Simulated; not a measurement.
**BaTe: structure types compared**

Which of 2 starting structures gives the lowest energy for BaTe? Each is relaxed alike.

Method: DFT PBE, scalar-relativistic, plane waves, PAW.

## (1) The system as given

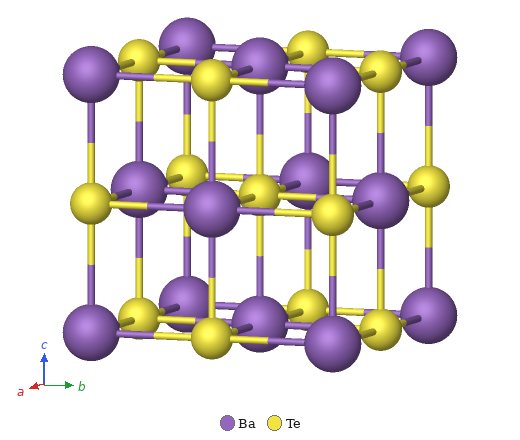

Start, viewed slightly off an axis; barium purple, tellurium yellow. Atoms on the faces are drawn again on the opposite ones. The cell drawn here is the conventional one.

As a file:

```xyz
2
Lattice="0.0000 3.5449 3.5449 3.5449 0.0000 3.5449 3.5449 3.5449 0.0000" Properties=species:S:1:pos:R:3 pbc="T T T"
Ba    0.0000    0.0000    0.0000
Te    3.5449    3.5449    3.5449
```

This is candidate A: structure listed in a database for this formula (Fm-3m, No. 225).

## (2) Quick check of gap, pressure and forces (candidate A)

Contents of input.yaml:

```yaml
crystal:
  lattice:
    - [0.0, 3.54491977, 3.54491977]
    - [3.54491977, 0.0, 3.54491977]
    - [3.54491977, 3.54491977, 0.0]
  atoms:
    - { symbol: Ba, position: [0.0, 0.0, 0.0] }
    - { symbol: Te, position: [0.5, 0.5, 0.5] }
basis:
  ecutwfc: 420
kpoints:
  mp_grid: { grid: [4, 4, 4] }
hamiltonian:
  xc: pbe
scf:
  occupations: { method: gaussian, width: 0.1 }
  lower_state_search: "off"
output:
  forces: true
  stress: true
  eigenvalues: true
```

Launch:

```bash
$ dft run input.yaml --threads 1 --pin off --max-ram 2560MiB --backend cpu --events-out ev --progress --plain --runs-dir out
```

The program printed (excerpt; [...] marks lines left out):

```text
Warning: RAYON_NUM_THREADS=1 ignored (pool sized by the plan → 1); use --threads N
[...]
Pseudopotentials: kind: paw
Pseudopotential: Ba, paw, valence charge 10, recommended cutoff 420 eV (normal), Ba.paw
Pseudopotential: Te, paw, valence charge 16, recommended cutoff 420 eV (normal), Te.paw
Functional definition: PBE
[...]
Crystal: 2 atoms, lattice volume = 89.094 Å³
Basis set: ecut = 420 eV, 1807 PW (Γ), exchange–correlation on 72×72×72 points (8 copies of the dense FFT grid, shifted against one another)
Bands: 17, of which v1, the nominal top of the filled ones, is band 13 counted from 1 (12 counted from 0)
Symmetry: 48 space group operations
Space group: Fm-3m (ITA 225), of the structure as read, at distance tolerance 4.5e-5 Å
k-points: 8 of 64
[...]
SCF iter   1: F=—  HF=-12933.130000 eV  |F-HF|=—  |Δ(HF+E_count)|=         —  Δρ=5.11e-4  dr2=5.35e-4  ethr=1.77e-3  ⟨swp⟩=8.6  Hψ=839  notcnv=0
[...]
SCF iter   6: F=-12933.129631 eV  HF=-12933.129631 eV  |F-HF|=2.91e-8  |Δ(HF+E_count)|=   1.61e-8  Δρ=3.90e-6  dr2=3.15e-8  ethr=3.85e-10  ⟨swp⟩=6.9  Hψ=752  notcnv=0
[...]
SCF converged after 6 iterations
Free energy (F): -12933.129631 eV
[...]
E sigma→0 (E₀):  -12933.129631 eV
Fermi energy:    6.844537 eV
[...]
--- Forces (eV/Å), atoms counted from 1 ---
  atom   1  Ba    -0.00000000     0.00000000     0.00000000
  atom   2  Te     0.00000000    -0.00000000    -0.00000000
[...]
--- Stress (GPa, compression-positive) ---
       -0.257584       0.000000      -0.000000
       -0.000000      -0.257584      -0.000000
       -0.000000       0.000000      -0.257584
  P = ⅓ Tr σ = -0.2576 GPa (-2.576 kbar)
--- Band table (eV; the first three rows and the last of 8) ---
  k-point 0: bands = ["-28.8512", "-28.8512", "-28.8431", "-28.8431", "-28.8431", "-21.0163", "-6.1606", "-6.1606", "-6.1606", "-3.3988", "6.0097", "6.0097", "6.0097", "8.8363", "9.0277", "9.0277", "9.0277"]
[...]
```

Wall time 2.2 s (1 thread of Arm Neoverse V2, shared host); peak memory 0.32 GiB.

Read-out: pressure -0.3 GPa, largest force 0.00 eV/Å, gap on this mesh 1.67 eV. The gap decides the next run's mesh: 8×8×8 points and a smearing of 0.02 eV.

## (3) Full relaxation (candidate A)

Contents of input.yaml:

```yaml
crystal:
  lattice:
    - [0.0, 3.54491977, 3.54491977]
    - [3.54491977, 0.0, 3.54491977]
    - [3.54491977, 3.54491977, 0.0]
  atoms:
    - { symbol: Ba, position: [0.0, 0.0, 0.0] }
    - { symbol: Te, position: [0.5, 0.5, 0.5] }
basis:
  ecutwfc: 420
kpoints:
  mp_grid: { grid: [8, 8, 8] }
hamiltonian:
  xc: pbe
scf:
  occupations: { method: gaussian, width: 0.02 }
output:
  forces: true
  stress: true
  eigenvalues: true
  write_density: true
  write_potential: true
  elf: true
  volumetric_format: npy
relax:
  adjacent_minimum: "off"
  f_tol: 0.01
  max_steps: 80
  cell: { stress_tol: 0.05 }
```

Launch:

```bash
$ dft run input.yaml --threads 1 --pin off --max-ram 2560MiB --backend cpu --events-out ev --progress --plain --runs-dir out
```

The program printed (excerpt; [...] marks lines left out):

```text
Warning: RAYON_NUM_THREADS=1 ignored (pool sized by the plan → 1); use --threads N
[...]
Pseudopotentials: kind: paw
Pseudopotential: Ba, paw, valence charge 10, recommended cutoff 420 eV (normal), Ba.paw
Pseudopotential: Te, paw, valence charge 16, recommended cutoff 420 eV (normal), Te.paw
Functional definition: PBE
[...]
Crystal: 2 atoms, lattice volume = 89.094 Å³
Basis set: ecut = 420 eV, 1807 PW (Γ), exchange–correlation on 72×72×72 points (8 copies of the dense FFT grid, shifted against one another)
Bands: 17, of which v1, the nominal top of the filled ones, is band 13 counted from 1 (12 counted from 0)
Symmetry: 48 space group operations
Space group: Fm-3m (ITA 225), of the structure as read, at distance tolerance 4.5e-5 Å
k-points: 29 of 512
[...]
SCF iter   1: F=—  HF=-12933.137694 eV  |F-HF|=—  |Δ(HF+E_count)|=         —  Δρ=6.62e-4  dr2=1.03e-3  ethr=1.77e-3  ⟨swp⟩=9.8  Hψ=3288  notcnv=0
[...]
--- Stress (GPa, compression-positive) ---
       -0.025264      -0.000000       0.000000
       -0.000000      -0.025264      -0.000000
        0.000000      -0.000000      -0.025264
  P = ⅓ Tr σ = -0.0253 GPa (-0.253 kbar)
--- Band table (eV; the first three rows and the last of 29) ---
  k-point 0: bands = ["-28.7727", "-28.7727", "-28.7644", "-28.7644", "-28.7644", "-20.8865", "-6.0338", "-6.0338", "-6.0338", "-3.3290", "6.1009", "6.1009", "6.1009", "8.9688", "9.1223", "9.1223", "9.1223"]
[...]
--- Relaxed structure (2 steps of the walk, 2 accepted, 1 SCFs on fresh bases) ---
  F+E_penalty+E_count = -12933.13804795 eV   max|allowed force component| = 7.889e-30 eV/Å   (the final SCF, on the basis selected at the relaxed cell)
  cell:  # Å, volume = 88.2201 Å³
    - [8.279979553455333e-35, 3.533288870819356, 3.533288870819356]
    - [3.533288870819356, 7.643058049343385e-35, 3.533288870819356]
    - [3.533288870819356, 3.533288870819356, -4.458450528783641e-35]
  atoms:
    - { symbol: Ba, position: [1.556307949914271e-36, -1.2026015976610276e-36, -1.4855666794636225e-36] }
    - { symbol: Te, position: [0.5, 0.5, 0.5] }
```

It took 11 s on 1 thread of Arm Neoverse V2, shared host; peak memory 0.38 GiB.

The steps of the relaxation:

```csv
step,energy from step 1 (eV/cell),largest force component (eV/Å),pressure (GPa),volume (Å³)
1,0.0000,0.0000,-0.30,89.09
2,-0.0009,0.0000,-0.03,88.22
3,-0.0009,0.0000,-0.03,88.22
```

Step 1 is the start. Step 3 repeats the geometry before it on a plane-wave basis chosen anew for that cell, so its energy need not be comparable with the rows above.

Lengths and angles in the start's conventional setting:

|  | before | after | change |
| --- | --- | --- | --- |
| a (Å) | 7.090 | 7.067 | -0.3 % |
| b (Å) | 7.090 | 7.067 | -0.3 % |
| c (Å) | 7.090 | 7.067 | -0.3 % |
| volume (Å³/atom) | 44.55 | 44.11 | -1.0 % |
| shortest distance (Å) | 3.545 | 3.533 | -0.3 % |
| space group (0.01 Å) | Fm-3m | Fm-3m | same |

The run keeps the 48 symmetry operations of the start, so it could not have lowered the symmetry.

Axes a, b and c in the maps are those of this run's conventional cell (a, b, c = 7.067, 7.067, 7.067 Å).

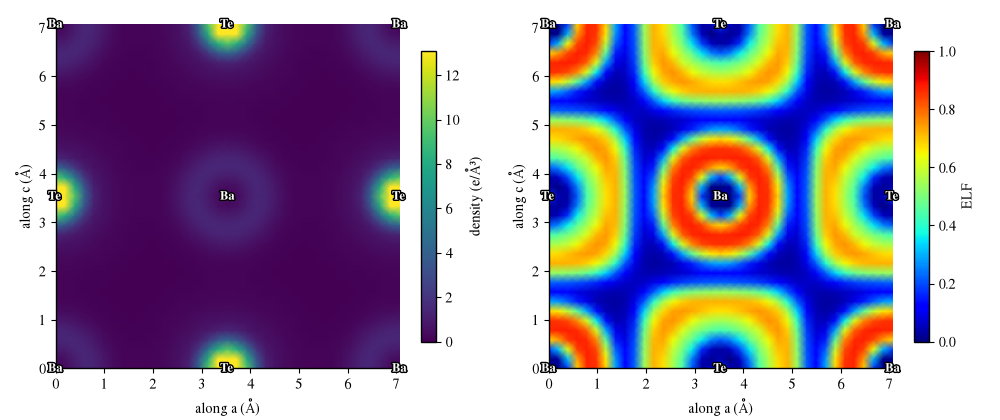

Density (left) and ELF (right) in a lattice plane of the grid's cell (edges 7.07 and 7.07 Å, at 0.000 of the third edge), which holds Ba and Te. Only atoms in the plane are labelled; the density scale stops at 13.08 e/Å³. Both are smooth fields of the valence electrons: close to the nuclei they are not physical.

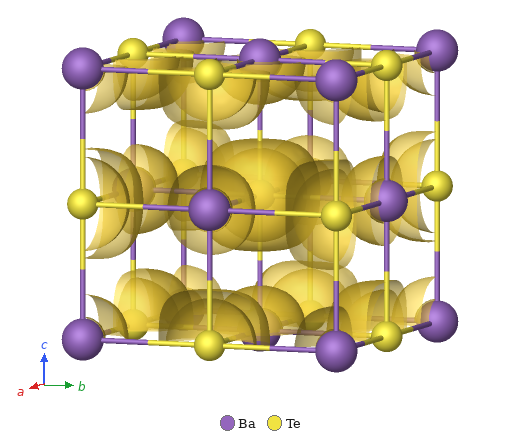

Surface of ELF = 0.69, drawn in one cell.

Maxima of ELF outside the ion cores: 0.75 beside Te, off the lines to its neighbours, 1.4 Å from Te.

## (4) Changed: basis.precision f64, dispersion d4, eigensolver.kind davidson

Contents of input.yaml:

```yaml
crystal:
  lattice:
    - [0.0, 3.5332888708, 3.5332888708]
    - [3.5332888708, 0.0, 3.5332888708]
    - [3.5332888708, 3.5332888708, 0.0]
  atoms:
    - { symbol: Ba, position: [0.0, 0.0, 0.0] }
    - { symbol: Te, position: [0.5, 0.5, 0.5] }
basis:
  ecutwfc: 420
  precision: f64
kpoints:
  mp_grid: { grid: [8, 8, 8] }
hamiltonian:
  xc: pbe
  dispersion: d4
scf:
  occupations: { method: gaussian, width: 0.02 }
  eigensolver: { kind: davidson }
output:
  forces: true
  eigenvalues: true
  stress: true
```

Launch:

```bash
$ dft run input.yaml --threads 1 --pin off --max-ram 2560MiB --backend cpu --events-out ev --progress --plain --runs-dir out
```

The program printed (excerpt; [...] marks lines left out):

```text
Warning: RAYON_NUM_THREADS=1 ignored (pool sized by the plan → 1); use --threads N
[...]
Pseudopotentials: kind: paw
Pseudopotential: Ba, paw, valence charge 10, recommended cutoff 420 eV (normal), Ba.paw
Pseudopotential: Te, paw, valence charge 16, recommended cutoff 420 eV (normal), Te.paw
Functional definition: PBE
[...]
Crystal: 2 atoms, lattice volume = 88.220 Å³
Basis set: ecut = 420 eV, 1759 PW (Γ), exchange–correlation on 72×72×72 points (8 copies of the dense FFT grid, shifted against one another)
Bands: 17, of which v1, the nominal top of the filled ones, is band 13 counted from 1 (12 counted from 0)
Symmetry: 48 space group operations
Space group: Fm-3m (ITA 225), of the structure as read, at distance tolerance 4.5e-5 Å
k-points: 29 of 512
[...]
SCF iter   1: F=—  HF=-12933.729364 eV  |F-HF|=—  |Δ(HF+E_count)|=         —  Δρ=8.03e-4  dr2=1.56e-3  ethr=1.77e-3  ⟨swp⟩=15.5  Hψ=3027  notcnv=1
[...]
SCF iter   6: F=-12933.730257 eV  HF=-12933.730257 eV  |F-HF|=1.48e-9  |Δ(HF+E_count)|=   1.00e-7  Δρ=1.88e-6  dr2=3.38e-9  ethr=3.52e-10  ⟨swp⟩=4.7  Hψ=1243  notcnv=0
[...]
SCF converged after 6 iterations
Free energy (F): -12933.730257 eV
[...]
E sigma→0 (E₀):  -12933.730257 eV
Fermi energy:    6.929298 eV
[...]
--- Forces (eV/Å), atoms counted from 1 ---
  atom   1  Ba    -0.00000000     0.00000000     0.00000000
  atom   2  Te     0.00000000    -0.00000000     0.00000000
[...]
--- Stress (GPa, compression-positive) ---
       -1.169672      -0.000000       0.000000
       -0.000000      -1.169672      -0.000000
        0.000000      -0.000000      -1.169672
  P = ⅓ Tr σ = -1.1697 GPa (-11.697 kbar)
--- Band table (eV; the first three rows and the last of 29) ---
  k-point 0: bands = ["-28.7727", "-28.7727", "-28.7644", "-28.7644", "-28.7644", "-20.8864", "-6.0337", "-6.0337", "-6.0337", "-3.3291", "6.1009", "6.1009", "6.1009", "8.9688", "9.1223", "9.1223"]
[...]
```

Run time: 5.1 s. Hardware: 1 thread of Arm Neoverse V2, shared host; peak memory 0.35 GiB.

| run | ending | energy change | pressure (GPa) | gap (eV) | force (eV/Å) | cycles | time |
| --- | --- | --- | --- | --- | --- | --- | --- |
| step 3 | converged | 0 | 0.0 | 1.66 | 0.00 | - | 11 s |
| variant | converged | -296.1 meV/atom (offset of the dispersion model) | -1.2 | 1.66 | 0.00 | 6 | 5.1 s |

Changing the arithmetic precision, dispersion term and solver moves the energy by -296.1 meV/atom, and the pressure goes from 0.0 to -1.2 GPa. The dispersion term adds attraction between atoms and pulls the pressure down.

## (5) Candidate B: structure listed in a database for this formula (Pm-3m, No. 221)

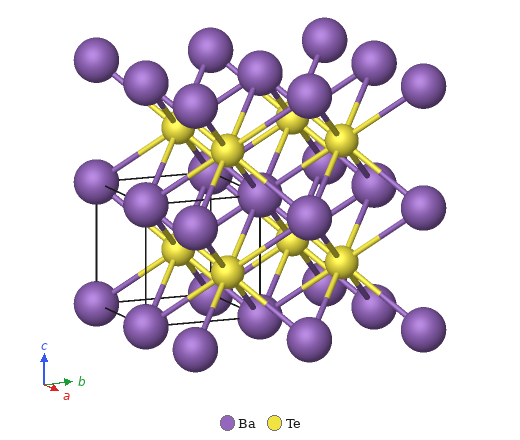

The start of candidate B, seen slightly off an axis (barium purple, tellurium yellow); 2×2×2 cells, with atoms on the faces drawn twice.

```cif
data_structure
_symmetry_space_group_name_H-M 'P 1'
_symmetry_Int_Tables_number 1
_cell_length_a 4.2625
_cell_length_b 4.2625
_cell_length_c 4.2625
_cell_angle_alpha 90.000
_cell_angle_beta 90.000
_cell_angle_gamma 90.000
_cell_volume 77.44
loop_
_atom_site_label
_atom_site_type_symbol
_atom_site_fract_x
_atom_site_fract_y
_atom_site_fract_z
_atom_site_occupancy
Ba1 Ba 0.00000 0.00000 0.00000 1
Te1 Te 0.50000 0.50000 0.50000 1
```

## (6) Quick check of gap, pressure and forces (candidate B)

Contents of input.yaml:

```yaml
crystal:
  lattice:
    - [4.262466, 0.0, 0.0]
    - [0.0, 4.262466, 0.0]
    - [0.0, 0.0, 4.262466]
  atoms:
    - { symbol: Ba, position: [0.0, 0.0, 0.0] }
    - { symbol: Te, position: [0.5, 0.5, 0.5] }
basis:
  ecutwfc: 420
kpoints:
  mp_grid: { grid: [4, 4, 4] }
hamiltonian:
  xc: pbe
scf:
  occupations: { method: gaussian, width: 0.1 }
  lower_state_search: "off"
output:
  forces: true
  stress: true
  eigenvalues: true
```

Launch:

```bash
$ dft run input.yaml --threads 1 --pin off --max-ram 2560MiB --backend cpu --events-out ev --progress --plain --runs-dir out
```

The program printed (excerpt; [...] marks lines left out):

```text
Warning: RAYON_NUM_THREADS=1 ignored (pool sized by the plan → 1); use --threads N
[...]
Pseudopotentials: kind: paw
Pseudopotential: Ba, paw, valence charge 10, recommended cutoff 420 eV (normal), Ba.paw
Pseudopotential: Te, paw, valence charge 16, recommended cutoff 420 eV (normal), Te.paw
Functional definition: PBE
[...]
Crystal: 2 atoms, lattice volume = 77.443 Å³
Basis set: ecut = 420 eV, 1503 PW (Γ), exchange–correlation on 60×60×60 points (8 copies of the dense FFT grid, shifted against one another)
Bands: 17, of which v1, the nominal top of the filled ones, is band 13 counted from 1 (12 counted from 0)
Symmetry: 48 space group operations
Space group: Pm-3m (ITA 221), of the structure as read, at distance tolerance 4.3e-5 Å
k-points: 10 of 64
[...]
SCF iter   1: F=—  HF=-12932.770807 eV  |F-HF|=—  |Δ(HF+E_count)|=         —  Δρ=1.28e-3  dr2=1.93e-3  ethr=1.77e-3  ⟨swp⟩=8.8  Hψ=1080  notcnv=0
[...]
SCF iter   6: F=-12932.772705 eV  HF=-12932.772705 eV  |F-HF|=7.19e-10  |Δ(HF+E_count)|=   1.07e-7  Δρ=8.92e-7  dr2=5.63e-10  ethr=3.23e-10  ⟨swp⟩=5.2  Hψ=1047  notcnv=0
[...]
SCF converged after 6 iterations
Free energy (F): -12932.772705 eV
[...]
E sigma→0 (E₀):  -12932.772705 eV
Fermi energy:    8.813643 eV
[...]
--- Forces (eV/Å), atoms counted from 1 ---
  atom   1  Ba    -0.00000000     0.00000000     0.00000000
  atom   2  Te     0.00000000    -0.00000000     0.00000000
[...]
--- Stress (GPa, compression-positive) ---
       -0.274906      -0.000000       0.000000
       -0.000000      -0.274906       0.000000
        0.000000       0.000000      -0.274906
  P = ⅓ Tr σ = -0.2749 GPa (-2.749 kbar)
--- Band table (eV; the first three rows and the last of 10) ---
  k-point 0: bands = ["-27.1031", "-27.1031", "-27.1031", "-27.0999", "-27.0999", "-19.6541", "-4.6901", "-4.6901", "-4.6901", "-1.9249", "8.0306", "8.0306", "8.0306", "9.2454", "9.2454", "10.8135", "12.9883"]
[...]
```

Run time: 1.6 s. Hardware: 1 thread of Arm Neoverse V2, shared host; peak memory 0.3 GiB.

The probe gives pressure -0.3 GPa, largest force 0.00 eV/Å, gap on this mesh 0.87 eV. By this gap the next run takes a mesh of 6×6×6 and a smearing of 0.02 eV.

## (7) Full relaxation (candidate B)

Contents of input.yaml:

```yaml
crystal:
  lattice:
    - [4.262466, 0.0, 0.0]
    - [0.0, 4.262466, 0.0]
    - [0.0, 0.0, 4.262466]
  atoms:
    - { symbol: Ba, position: [0.0, 0.0, 0.0] }
    - { symbol: Te, position: [0.5, 0.5, 0.5] }
basis:
  ecutwfc: 420
kpoints:
  mp_grid: { grid: [6, 6, 6] }
hamiltonian:
  xc: pbe
scf:
  occupations: { method: gaussian, width: 0.02 }
output:
  forces: true
  stress: true
  eigenvalues: true
relax:
  adjacent_minimum: "off"
  f_tol: 0.01
  max_steps: 80
  cell: { stress_tol: 0.05 }
```

Launch:

```bash
$ dft run input.yaml --threads 1 --pin off --max-ram 2560MiB --backend cpu --events-out ev --progress --plain --runs-dir out
```

The program printed (excerpt; [...] marks lines left out):

```text
Warning: RAYON_NUM_THREADS=1 ignored (pool sized by the plan → 1); use --threads N
[...]
Pseudopotentials: kind: paw
Pseudopotential: Ba, paw, valence charge 10, recommended cutoff 420 eV (normal), Ba.paw
Pseudopotential: Te, paw, valence charge 16, recommended cutoff 420 eV (normal), Te.paw
Functional definition: PBE
[...]
Crystal: 2 atoms, lattice volume = 77.443 Å³
Basis set: ecut = 420 eV, 1503 PW (Γ), exchange–correlation on 60×60×60 points (8 copies of the dense FFT grid, shifted against one another)
Bands: 17, of which v1, the nominal top of the filled ones, is band 13 counted from 1 (12 counted from 0)
Symmetry: 48 space group operations
Space group: Pm-3m (ITA 221), of the structure as read, at distance tolerance 4.3e-5 Å
k-points: 20 of 216
[...]
SCF iter   1: F=—  HF=-12932.803628 eV  |F-HF|=—  |Δ(HF+E_count)|=         —  Δρ=1.15e-3  dr2=8.60e-4  ethr=1.77e-3  ⟨swp⟩=9.8  Hψ=2279  notcnv=0
[...]
        0.001141       0.000000       0.000000
        0.000000       0.001141       0.000000
        0.000000       0.000000       0.001141
  P = ⅓ Tr σ = 0.0011 GPa (0.011 kbar)
--- Band table (eV; the first three rows and the last of 20) ---
  k-point 0: bands = ["-26.9988", "-26.9988", "-26.9988", "-26.9951", "-26.9951", "-19.4702", "-4.5058", "-4.5058", "-4.5058", "-1.8330", "8.1668", "8.1668", "8.1668", "9.3681", "9.3681", "11.0268", "13.1758"]
[...]
--- Relaxed structure (3 steps of the walk, 3 accepted, 1 SCFs on fresh bases) ---
  F+E_penalty+E_count = -12932.80716588 eV   max|allowed force component| = 3.616e-30 eV/Å   (the final SCF, on the basis selected at the relaxed cell)
  cell:  # Å, volume = 76.4790 Å³
    - [4.244703376643936, 7.222237291452134e-35, 1.925929944387236e-34]
    - [7.222237291452134e-35, 4.244703376643936, 6.419766481290786e-35]
    - [1.925929944387236e-34, 6.419766481290786e-35, 4.244703376643936]
  atoms:
    - { symbol: Ba, position: [-9.413222418190828e-37, -1.4487537628046882e-36, -1.4119833627301224e-36] }
    - { symbol: Te, position: [0.5, 0.5, 0.5] }
```

Run time: 7.9 s. Hardware: 1 thread of Arm Neoverse V2, shared host; peak memory 0.34 GiB.

Step by step:

| step | energy from step 1 (eV/cell) | largest force component (eV/Å) | pressure (GPa) | volume (Å³) |
| --- | --- | --- | --- | --- |
| 1 | 0.0000 | 0.0000 | -0.39 | 77.44 |
| 2 | -0.0012 | 0.0000 | -0.07 | 76.66 |
| 3 | -0.0012 | 0.0000 | 0.00 | 76.48 |
| 4 | -0.0012 | 0.0000 | 0.00 | 76.48 |

Step 1 is the start. Step 4 repeats the geometry before it on a plane-wave basis chosen anew for that cell, so its energy need not be comparable with the rows above.

|  | before | after | change |
| --- | --- | --- | --- |
| a (Å) | 4.262 | 4.245 | -0.4 % |
| b (Å) | 4.262 | 4.245 | -0.4 % |
| c (Å) | 4.262 | 4.245 | -0.4 % |
| volume (Å³/atom) | 38.72 | 38.24 | -1.2 % |
| shortest distance (Å) | 3.691 | 3.676 | -0.4 % |
| space group (0.01 Å) | Pm-3m | Pm-3m | same |

The run keeps the 48 symmetry operations of the start, so it could not have lowered the symmetry.

## (8) Results

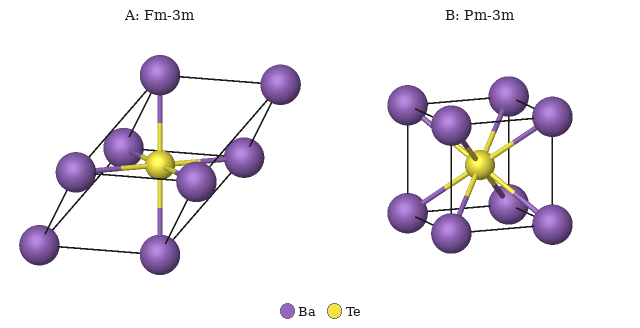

The relaxed structures, one cell each, at one scale.

Formation energies count from the elements, computed with the same settings in runs not shown here.

```
candidate                                                             start  space group at the end  atoms  volume (Å³/atom)  energy above the lowest (meV/atom)  gap on the mesh (eV)  formation energy (eV/atom)
        A  structure listed in a database for this formula (Fm-3m, No. 225)                   Fm-3m      2             44.11                                 0.0                  1.66                      -1.820
        B  structure listed in a database for this formula (Pm-3m, No. 221)                   Pm-3m      2             38.24                               165.4                  0.86                      -1.655
```

What this shows: A (Fm-3m) is lowest, 165 meV/atom under B. Other structures, not tried here, may lie lower. With -1.82 eV/atom the lowest lies under the elements, which doesn't yet make it stable against other compounds of them. Spin-orbit coupling is left out, which matters for the bands of Te.

These are semilocal Kohn-Sham gaps, which aren't the measured quantity. Such gaps usually fall short of the measured ones; spin-orbit coupling, left out here, narrows gaps with Te, so the two errors partly cancel.
